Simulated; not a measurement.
# Magnetic state of EuZn2P2 from several starts

Aim: find out whether EuZn2P2 carries moments, and which collinear order costs least.

Program: an electronic-structure code. Level of theory: PBEsol with U = 6 eV on Eu f; plane-wave spin-polarised DFT, collinear, default PAW files, self-consistent single point. Results are calculated unless marked as measured.

**What experiment says.**

“Superexchange Interaction in Insulating EuZn2P2” (2023, arxiv:2307.11924) reports for EuZn2P2, trigonal CaAl2Si2-type, by SQUID magnetisation isotherm (oriented single crystal grown from Sn flux, 2 K): moment (saturated moment per Eu) 6.8 μB [field-saturated moment (14-24 kOe), not the zero-field ordered moment].

## 1. Starting point

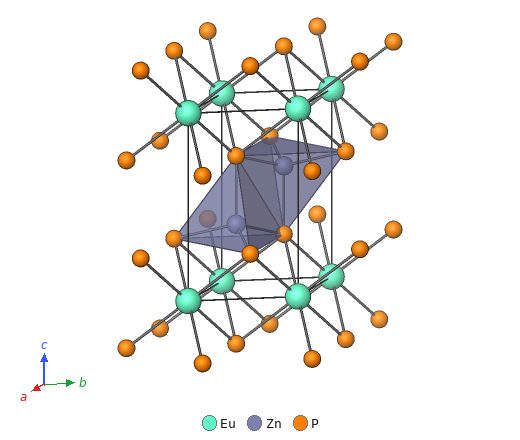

The cell as given, slightly off an axis (europium green, zinc blue, phosphorus orange). Some periodic images of atoms are drawn too.

Coordinates:

```cif
data_structure
_symmetry_space_group_name_H-M 'P 1'
_symmetry_Int_Tables_number 1
_cell_length_a 4.0642
_cell_length_b 4.0642
_cell_length_c 6.9107
_cell_angle_alpha 90.000
_cell_angle_beta 90.000
_cell_angle_gamma 120.000
_cell_volume 98.86
loop_
_atom_site_label
_atom_site_type_symbol
_atom_site_fract_x
_atom_site_fract_y
_atom_site_fract_z
_atom_site_occupancy
Eu1 Eu 0.00000 0.00000 0.00000 1
Zn2 Zn 0.66667 0.33333 0.36594 1
Zn3 Zn 0.33333 0.66667 0.63406 1
P4 P 0.66667 0.33333 0.72977 1
P5 P 0.33333 0.66667 0.27023 1
```

## 2. Order 1, typed as ferro +

The density is converged from the given moments; the state reached depends on that start.

All moments start parallel, the simplest order.

File input.yaml:

```yaml
crystal:
  lattice:
    - [4.0641881185, 0.0, 0.0]
    - [-2.0320940593, 3.5196901564, 0.0]
    - [0.0, 0.0, 6.91072704]
  atoms:
    - { symbol: Eu, position: [0.0, 0.0, 0.0], spin: 7.0 }
    - { symbol: Zn, position: [0.66666667, 0.33333333, 0.36594143] }
    - { symbol: Zn, position: [0.33333333, 0.66666667, 0.63405857] }
    - { symbol: P, position: [0.66666667, 0.33333333, 0.72976618] }
    - { symbol: P, position: [0.33333333, 0.66666667, 0.27023382] }
magnetization:
  spin_polarized: true
kpoints:
  mp_grid: { grid: [12, 12, 8] }
hamiltonian:
  xc: pbesol
  hubbard: { sites: [{ species: Eu, l: f, u_eff: 6.0 }] }
scf:
  occupations: { method: fermi_dirac, width: 0.1 }
checkpoint:
  write: ground.run
  compress: false
  write_wavefunctions: false
  write_every: 100000
```

Run with:

```bash
$ dft run input.yaml --threads 4 --pin off --max-ram 8192MiB --backend cpu --events-out ev --progress --plain --runs-dir out
```

Numbers of over 12 decimals in the logs are rounded to 6 here.

The log of the run:

```text
Eu: projections on atomic orbitals take those of the free atom [Kr 4d10] 4f7 5s2 5p6 5d0 6s2, of charge +0.00 (hamiltonian.pseudopotentials.projection_atoms); the dataset's partial waves leave at most 1.0e-3 of an orbital's norm unspanned inside its sphere
Zn: projections on atomic orbitals take those of the free atom [Ar] 3d10 4s2, of charge +0.00 (hamiltonian.pseudopotentials.projection_atoms); the dataset's partial waves leave at most 6.8e-7 of an orbital's norm unspanned inside its sphere
P: projections on atomic orbitals take those of the free atom [Ne] 3s2 3p3, of charge +0.00 (hamiltonian.pseudopotentials.projection_atoms); the dataset's partial waves leave at most 1.0e-7 of an orbital's norm unspanned inside its sphere
Engine: dft, aarch64-unknown-linux-gnu
Pseudopotentials: kind: paw
Pseudopotential: Eu, paw, valence charge 17, recommended cutoff 420 eV (normal), Eu.paw
Pseudopotential: Zn, paw, valence charge 12, recommended cutoff 420 eV (normal), Zn.paw
Pseudopotential: P, paw, valence charge 5, recommended cutoff 420 eV (normal), P.paw
Functional definition: PBEsol
  exchange = pbesol_x
  correlation = pbesol_c
Crystal: 5 atoms, lattice volume = 98.856 Å³
Basis set: ecut = 420 eV, 1955 PW (Γ)
Bands: 39, of which v1, the nominal top of the filled ones, is band 26 counted from 1 (25 counted from 0)
Symmetry: 12 space group operations
Space group: P-3m1 (ITA 164), of the structure as read, at distance tolerance 4.6e-5 Å
Magnetic group: BNS 164.85 (UNI 1315), of the structure as read, at distance tolerance 4.6e-5 Å
k-points: 131 of 1152
Non-local potential: Eu, projectors of the file, l = 0: 3, l = 1: 2, l = 2: 2, l = 3: 3
Non-local potential: Zn, projectors of the file, l = 0: 2, l = 1: 2, l = 2: 3, l = 3: 1
Non-local potential: P, projectors of the file, l = 0: 2, l = 1: 2, l = 2: 2
PAW form: soft (Blöchl's): semilocal exchange-correlation on the pseudo side does not see the compensation charge
PAW frozen core: Eu, regenerated for the run's functional, and the local potential with it (the file was generated under x = pbe(κ = 0.804, μ = 0.219515), c = pbe(β = 0.066725))
PAW frozen core: Zn, regenerated for the run's functional, and the local potential with it (the file was generated under x = pbe(κ = 0.804, μ = 0.219515), c = pbe(β = 0.066725))
PAW frozen core: P, regenerated for the run's functional, and the local potential with it (the file was generated under x = pbe(κ = 0.804, μ = 0.219515), c = pbe(β = 0.066725))
PAW one-centre angular grid: Eu, 590 points (default); XC on 64 Gauss nodes
PAW one-centre angular grid: Zn, 590 points (default); XC on 64 Gauss nodes
PAW one-centre angular grid: P, 110 points (default); XC on 64 Gauss nodes
Initial density: superposition of atomic densities (chi_scale 0.1, normalization cell, long waves kept (reshape's long-wave potential 0.15 eV rms))
Initial wavefunctions: pseudopotential atomic-orbital guess
Functional: x = pbesol(κ = 0.804, μ = 0.123457), c = pbesol(β = 0.046)
SCF iter   1: F=—  HF=-16708.530049 eV  |F-HF|=—  |Δ(HF+E_count)|=         —  Δρ=3.68e-2 (↑3.68e-2 ↓2.60e-2)  dr2=2.60e0  dr2_m=4.55e-1  M=6.995 μB ∫|m|=7.085 μB  β_m=0.30  ethr=3.10e-3  ⟨swp⟩=6.7  Hψ=51003  notcnv=0  defer=89
preconditioner: auto → Kerker (q_TF=auto, 2.443 Å⁻¹)  [metal: Δε(μ)=0.081 eV  Ē_g=11.903 eV  σ=0.100 eV  W_gap=0.19  n_scr=22 (ndim 8)  ℏωp=26.1 eV  f_vac=0.000  D(μ)=0.22/eV (n_scr^D=0)]
spin=Collinear: Kerker preconditioning applied to the charge; magnetization (m = ρ↑ − ρ↓) channel mixes plain (no charge-response kernel on spin).
SCF iter   2: F=—  HF=-16708.757946 eV  |F-HF|=—  |Δ(HF+E_count)|=   2.28e-1  Δρ=2.45e-2 (↑2.45e-2 ↓1.83e-2)  dr2=1.31e0  dr2_m=2.08e-1  M=6.998 μB ∫|m|=7.113 μB  β_m=0.52  ethr=3.10e-3  ⟨swp⟩=2.8  Hψ=17018  notcnv=0  defer=2
preconditioner: auto → Resta (q_TF=auto, 2.443 Å⁻¹)  ε∞=5.6  [insulator: Δε(μ)=0.387 eV  Ē_g=12.150 eV  σ=0.100 eV  W_gap=0.55  n_scr=22 (ndim 8)  ℏωp=26.1 eV  f_vac=0.000  D(μ)=0.12/eV (n_scr^D=0)  ε∞_Penn≈5.6]
spin=Collinear: Resta preconditioning applied to the charge; magnetization (m = ρ↑ − ρ↓) channel mixes plain (no charge-response kernel on spin).
SCF iter   3: F=—  HF=-16709.625911 eV  |F-HF|=—  |Δ(HF+E_count)|=   8.68e-1  Δρ=1.12e-2 (↑1.12e-2 ↓5.78e-3)  dr2=3.02e-1  dr2_m=2.19e-2  M=7.000 μB ∫|m|=7.178 μB  β_m=0.60  ethr=2.56e-3  ⟨swp⟩=3.2  Hψ=26031  notcnv=0  defer=1
SCF iter   4: F=—  HF=-16709.728080 eV  |F-HF|=—  |Δ(HF+E_count)|=   1.02e-1  Δρ=3.12e-3 (↑3.01e-3 ↓3.12e-3)  dr2=2.80e-2  dr2_m=1.14e-3  M=7.000 μB ∫|m|=7.191 μB  β_m=0.60  ethr=5.92e-4  ⟨swp⟩=3.9  Hψ=27667  notcnv=0  defer=2
SCF iter   5: F=—  HF=-16709.728724 eV  |F-HF|=—  |Δ(HF+E_count)|=   6.44e-4  Δρ=1.87e-3 (↑1.87e-3 ↓1.22e-3)  dr2=6.08e-3  dr2_m=6.49e-4  M=7.000 μB ∫|m|=7.180 μB  β_m=0.61  ethr=5.49e-5  ⟨swp⟩=2.3  Hψ=20275  notcnv=0  defer=1
SCF iter   6: F=—  HF=-16709.731665 eV  |F-HF|=—  |Δ(HF+E_count)|=   2.94e-3  Δρ=1.03e-3 (↑1.03e-3 ↓6.97e-4)  dr2=2.64e-3  dr2_m=1.53e-4  M=7.000 μB ∫|m|=7.175 μB  β_m=0.81  ethr=1.19e-5  ⟨swp⟩=2.2  Hψ=17685  notcnv=0
SCF iter   7: F=—  HF=-16709.732931 eV  |F-HF|=—  |Δ(HF+E_count)|=   1.27e-3  Δρ=2.54e-4 (↑2.54e-4 ↓2.08e-4)  dr2=3.04e-4  dr2_m=7.29e-6  M=7.000 μB ∫|m|=7.177 μB  β_m=0.89  ethr=5.17e-6  ⟨swp⟩=2.7  Hψ=18053  notcnv=0
SCF iter   8: F=—  HF=-16709.733041 eV  |F-HF|=—  |Δ(HF+E_count)|=   1.10e-4  Δρ=7.30e-5 (↑7.30e-5 ↓4.78e-5)  dr2=2.45e-5  dr2_m=5.01e-7  M=7.000 μB ∫|m|=7.178 μB  β_m=0.95  ethr=5.96e-7  ⟨swp⟩=2.1  Hψ=13515  notcnv=0
Initial density: handed on by an earlier stage of this run
iter 1 solved again at ethr=5.19e-8 eV; its pass at ethr=1.96e-6 eV (dr2=2.65e-5 eV) is discarded
SCF iter   1: F=—  HF=-16709.733059 eV  |F-HF|=—  |Δ(HF+E_count)|=         —  Δρ=6.16e-5 (↑6.16e-5 ↓4.82e-5)  dr2=1.65e-5  dr2_m=6.55e-7  M=7.000 μB ∫|m|=7.178 μB  ethr=5.19e-8  ⟨swp⟩=2.2  Hψ=89148  notcnv=0
iteration 1: the SCF starts in the orbital order of the open f shells that the search before it chose, by its bands or by converging an SCF in each of two, with that order's moments; no other order was found more than 0.2 meV higher (one found slightly lower counts as degenerate)
preconditioner: auto → Kerker (q_TF=auto, 2.443 Å⁻¹)  [metal: Δε(μ)=0.145 eV  Ē_g=12.449 eV  σ=0.100 eV  W_gap=0.31  n_scr=22 (ndim 8)  ℏωp=26.1 eV  f_vac=0.009  D(μ)=0.10/eV (n_scr^D=0)]
spin=Collinear: Kerker preconditioning applied to the charge; magnetization (m = ρ↑ − ρ↓) channel mixes plain (no charge-response kernel on spin).
SCF iter   2: F=—  HF=-16709.733076 eV  |F-HF|=—  |Δ(HF+E_count)|=   1.68e-5  Δρ=2.65e-5 (↑2.65e-5 ↓2.45e-5)  dr2=1.95e-5  dr2_m=1.28e-8  M=7.000 μB ∫|m|=7.178 μB  β_m=0.30  ethr=3.24e-8  ⟨swp⟩=2.0  Hψ=15952  notcnv=0
SCF iter   3: F=—  HF=-16709.733075 eV  |F-HF|=—  |Δ(HF+E_count)|=   1.38e-6  Δρ=2.07e-5 (↑2.07e-5 ↓1.94e-5)  dr2=1.35e-5  dr2_m=1.42e-8  M=7.000 μB ∫|m|=7.178 μB  β_m=0.64  ethr=3.24e-8  ⟨swp⟩=1.0  Hψ=10219  notcnv=0
SCF iter   4: F=—  HF=-16709.733072 eV  |F-HF|=—  |Δ(HF+E_count)|=   2.24e-6  Δρ=2.17e-5 (↑2.17e-5 ↓7.03e-6)  dr2=1.39e-6  dr2_m=1.10e-7  M=7.000 μB ∫|m|=7.178 μB  β_m=0.53  ethr=2.64e-8  ⟨swp⟩=1.5  Hψ=10467  notcnv=0
SCF iter   5: F=—  HF=-16709.733072 eV  |F-HF|=—  |Δ(HF+E_count)|=   4.37e-7  Δρ=5.07e-6 (↑4.88e-6 ↓5.07e-6)  dr2=1.93e-7  dr2_m=3.74e-9  M=7.000 μB ∫|m|=7.178 μB  β_m=0.77  ethr=2.72e-9  ⟨swp⟩=1.9  Hψ=12399  notcnv=0
SCF iter   6: F=-16709.733072 eV  HF=-16709.733072 eV  |F-HF|=9.86e-9  |Δ(HF+E_count)|=   2.82e-8  Δρ=1.84e-6 (↑1.81e-6 ↓1.84e-6)  dr2=2.23e-8  dr2_m=1.60e-11  M=7.000 μB ∫|m|=7.178 μB  ethr=1.96e-10  ⟨swp⟩=5.9  Hψ=34308  notcnv=0
SCF 1 converged in 6 iterations: F = -16709.733072 eV  dr2 = 2.23e-8
  greatest PAW one-centre occupation: 1.000 electrons in one spin orbital (limit 2), on the Eu atom at site 0 (counted from 0), in its partial waves of l = 0
SCF converged after 14 iterations (8 of them in the search for the orbital order of the open f shells)
Magnetization: 6.9999 μB (28.9999 up, 22.0001 down)
Absolute magnetization: 7.1795 μB (∫|ρ↑−ρ↓|, with the PAW one-centre terms)
Spin contamination: 0.0175 ħ² per cell (⟨S²⟩ above its minimum at these occupations)
Per-site moments (μB) at R_I (Å): [(6.852824, 1.237051), (-0.00434131, 1.005632), (-0.00434131, 1.005632), (-0.028745, 1.005632), (-0.028745, 1.005632)]
Free energy (F): -16709.733072 eV
Harris-Foulkes:  -16709.733072 eV  (|F-HF|=9.86e-9)
Internal energy: -16709.728984 eV  (E = F + TS)
E sigma→0 (E₀):  -16709.731028 eV
Entropy (-TS):   -0.004088 eV (-0.818 meV/atom)
Fermi energy:    9.964441 eV
--- Per-component energies (eV) ---
  E_band       = 79.184068
  E_kinetic    = 756.252825
  E_local      = -5636.916535  (includes V_loc(G=0)·N_el)
  E_nonlocal   = 1775.308734
  E_hartree    = 2333.043745
  E_xc         = -571.253893
  E_vxc        = -431.367139  (∫ρ·V_xc dr)
  E_hubbard    = 0.175228  (on-site DFT+U / exact-exchange correction)
  E_vhub       = -20.568742  (the Hubbard potential's part of the band-sum identity)
  E_paw        = -10976.728721  (= ΣΔE_a)
  E_vpaw       = -1029.614554  (= ΣTr[D̂ρ^β])
  E_aug_tail   = -0.000732  (compensation charges beyond the density's cutoff)
  E_ewald      = -4391.883370
  E_core_change = 2.273733  (= ΣΔE_core)
  E_smearing   = -0.004088  (= −TS)
  E_closure    = -0.000000  (closes the sum)
  Σ components = -16709.733072   (vs F -16709.733072, Δ=0.00e0)
--- Band table (eV; the first three rows and the last of 262) ---
  k-point 0 ↑: bands = [... 22 lower, 8.0354, 8.1398, 8.1439, 8.1439, 9.8980, 9.9659, 9.9659, 10.7289, ... 9 higher]
  k-point 1 ↑: bands = [... 22 lower, 8.0356, 8.1398, 8.2089, 8.2089, 9.4912, 9.8569, 9.8569, 10.5521, ... 9 higher]
  k-point 2 ↑: bands = [... 22 lower, 8.0372, 8.1398, 8.3647, 8.3647, 8.8322, 9.6008, 9.6008, 10.4422, ... 9 higher]
  k-point 130 ↓: bands = [... 22 lower, 12.0422, 12.0422, 14.3852, 14.4622, 14.5108, 14.5108, 16.3511, 16.3511, ... 9 higher]
Occupation matrices written to <dir>
```

Wall time 33 s (4 threads of Arm Neoverse V2, shared host); peak memory 1.1 GiB.

In the SCF lines HF is the Harris–Foulkes energy and dr2 the Hartree energy of the density residual, in eV; the loop may stop once dr2 is under the threshold and the program's other checks hold. Hψ counts applications of the Hamiltonian.

Site moment by atom:

```csv
atom,site moment (μB)
Eu1,6.85
Zn2,0.00
Zn3,0.00
P4,-0.03
P5,-0.03
```

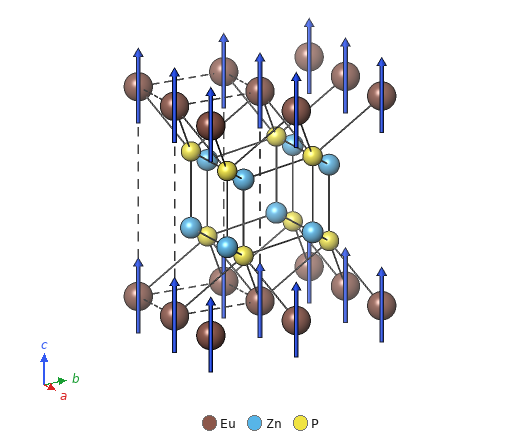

Site moment as arrows, the longest 6.85 μB. Up and down stand for the sign. Arrows give size and sign along the axis of quantisation, drawn up and down the page. Bonds to atoms that aren't drawn are left out. 2×2×1 cells are drawn. Some periodic images of atoms are drawn too.

The run ends ferromagnetic, with moments up to 6.85 μB.

## 3. Run 2 (antiferro q=(0,1/2,0) +−)

Wavevectors q are in fractions of the reciprocal vectors of the first cell as typed.

Opposed moments come next; the k mesh has the same density, so that energies compare.

The cell is doubled to 10 atoms to hold this order.

input.yaml, the sections that differ from step 2:

```yaml
crystal:
  lattice:
    - [4.0641881185, 0.0, 0.0]
    - [-4.0641881186, 7.0393803128, 0.0]
    - [0.0, 0.0, 6.91072704]
  atoms:
    - { symbol: Eu, position: [0.0, 0.0, 0.0], spin: 7.0 }
    - { symbol: Eu, position: [0.0, 0.5, 0.0], spin: -7.0 }
    - { symbol: Zn, position: [0.66666667, 0.166666665, 0.36594143] }
    - { symbol: Zn, position: [0.66666667, 0.666666665, 0.36594143] }
    - { symbol: Zn, position: [0.33333333, 0.333333335, 0.63405857] }
    - { symbol: Zn, position: [0.33333333, 0.833333335, 0.63405857] }
    - { symbol: P, position: [0.66666667, 0.166666665, 0.72976618] }
    - { symbol: P, position: [0.66666667, 0.666666665, 0.72976618] }
    - { symbol: P, position: [0.33333333, 0.333333335, 0.27023382] }
    - { symbol: P, position: [0.33333333, 0.833333335, 0.27023382] }
kpoints:
  mp_grid: { grid: [12, 6, 8] }
output:
  write_density: true
  write_potential: true
  elf: true
  volumetric_format: npy
# magnetization, hamiltonian, scf, checkpoint: as in step 2
```

The log of the run:

```text
[...]
Crystal: 10 atoms, lattice volume = 197.712 Å³
Basis set: ecut = 420 eV, 3889 PW (Γ)
Bands: 73, of which v1, the nominal top of the filled ones, is band 51 counted from 1 (50 counted from 0)
Symmetry: 4 space group operations
[...]
k-points: 176 of 576
[...]
Starting magnetic order: antiferromagnet; a translation exchanges its spin sublattices: spin-degenerate at every k-point
[...]
SCF iter   1: F=—  HF=-33416.975893 eV  |F-HF|=—  |Δ(HF+E_count)|=         —  Δρ=3.22e-2 (↑3.22e-2 ↓3.22e-2)  dr2=5.25e0  dr2_m=9.23e-1  M=0.000 μB ∫|m|=13.943 μB  β_m=0.30  ethr=3.10e-3  ⟨swp⟩=6.8  Hψ=123729  notcnv=0  defer=232
[...]
SCF iter   8: F=-33419.453288 eV  HF=-33419.453288 eV  |F-HF|=3.41e-9  |Δ(HF+E_count)|=  6.48e-10  Δρ=6.03e-7 (↑5.02e-7 ↓6.03e-7)  dr2=1.29e-9  dr2_m=1.84e-10  M=0.000 μB ∫|m|=14.218 μB  ethr=6.21e-12  ⟨swp⟩=1.2  Hψ=72333  notcnv=0
SCF 1 converged in 8 iterations: F = -33419.453288 eV  dr2 = 1.29e-9
[...]
SCF converged after 16 iterations (8 of them in the search for the orbital order of the open f shells)
an eigenvalue changed by more than its tolerance at an iteration that met the thresholds in force, so the SCF went on 1 time: the last check found none over its tolerance
Magnetization: 0.0000 μB (51.0000 up, 51.0000 down)
Absolute magnetization: 14.2218 μB (∫|ρ↑−ρ↓|, with the PAW one-centre terms)
[...]
Per-site moments (μB) at R_I (Å): [(6.849953, 1.237051), (-6.849952, 1.237051), (0.00161725, 1.005632), (-0.00161727, 1.005632), (-0.00161727, 1.005632), (0.00161725, 1.005632), (-0.0057513, 1.005632), (0.00575128, 1.005632), (0.00575128, 1.005632), (-0.0057513, 1.005632)]
Free energy (F): -33419.453288 eV
[...]
Internal energy: -33419.447219 eV  (E = F + TS)
E sigma→0 (E₀):  -33419.450253 eV
Entropy (-TS):   -0.006069 eV (-0.607 meV/atom)
Fermi energy:    9.968917 eV
[...]
--- Band table (eV; the first three rows and the last of 352) ---
  k-point 0 ↑: bands = [... 47 lower, 8.2322, 9.7979, 9.8019, 9.8047, 10.2155, 10.5974, 11.1218, 11.6560, ... 18 higher]
  k-point 1 ↑: bands = [... 47 lower, 8.3577, 9.4101, 9.7028, 9.7082, 10.2532, 10.5293, 11.5710, 11.7180, ... 18 higher]
  k-point 2 ↑: bands = [... 47 lower, 8.5774, 8.7649, 9.4692, 9.4733, 10.3329, 10.4720, 11.7718, 12.2003, ... 18 higher]
  k-point 175 ↓: bands = [... 47 lower, 8.1564, 8.1893, 8.2123, 8.6291, 11.4116, 11.5687, 11.7959, 11.8387, ... 18 higher]
Occupation matrices written to <dir>
```

Elapsed: 4.7 min, on 4 threads; peak memory 3.7 GiB.

Site moment by atom:

```csv
atom,site moment (μB)
Eu1,6.85
Eu2,-6.85
Zn3,0.00
Zn4,0.00
Zn5,0.00
Zn6,0.00
P7,-0.01
P8,0.01
P9,0.01
P10,-0.01
```

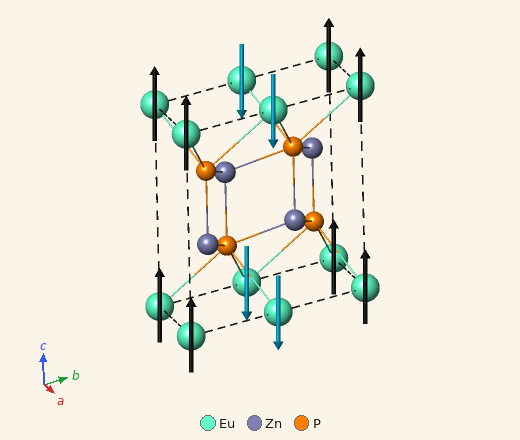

Site moment as arrows, the longest 6.85 μB. Up and down stand for the sign. Arrows give size and sign along the axis of quantisation, drawn up and down the page. The two directions have two colours. Bonds to atoms that aren't drawn are left out. Some periodic images of atoms are drawn too.

The run ends antiferromagnetic, with moments up to 6.85 μB, 1.29 meV an atom above the first run in free energy.

## 4. The states side by side

Lowest of the starts tried; no proof of the ground state. Ranking, by row:

```csv
typed order,final state,order kept,energy over the lowest (meV an atom),energy (meV a magnetic atom),largest moment (μB),net moment (μB a cell),atoms
ferro +,ferromagnetic,yes,0,0,6.853,7,5
"antiferro q=(0,1/2,0) +-",antiferromagnetic,yes,1.286,6.428,6.85,0,10
```

## 5. Outcome

* lowest state found: ferromagnetic (typed ferro +)
* largest site moment in that state: 6.85 μB
* net moment a cell in that state: 7 μB
* next state: antiferromagnetic, 6.43 meV a magnetic atom higher

Of the runs that finished, the ferromagnetic state from the start «ferro +» lies lowest, with moments up to 6.85 μB, 6.4 meV a magnetic atom below the next, an antiferromagnetic state. The moments on Eu change by no more than 1 % between the orders, so they keep their size.

**Limits.** Only 2 distinct end states were reached, which is no proof of the ground state: further patterns and wavevectors are not in the ranking. Computed site moments are spin alone, and a bulk measurement is set against the net moment of the parallel state; measured ones hold the orbital part as well. The cell is a computed entry of a database, at its computed volume; whether it is the phase that this substance takes at low temperature was not checked, so the results belong to this structure alone. The 4f shell is half filled, so it carries no orbital moment to first order.

Computed beside measured:

```
                                     quantity  measured  PBEsol with U = 6 eV on Eu f
moment (net of the parallel state, a Eu) (μB)       6.8                 7.00 (+2.9 %)
```

Measured values from arxiv:2307.11924 (2023).

How well it matches: The moment is off by +2.9 %. No cell relaxation is part of this session.

[Logs and program files are shortened in this print: banners, set-up blocks, solver, clock and traceback lines can be left out without a mark of their own.]

[Logs are printed without paths, hosts, clocks, repeated set-up lines and the standing remarks that a program may print on its own settings, such as how far it seeks lower states.]

[Hosts, paths, dates, database ids (printed as entryN), source tags and the programs' standing remarks are cut or masked in the printed files.]

[Where a cell is said to come from a database of computed structures, the database is the Materials Project.]
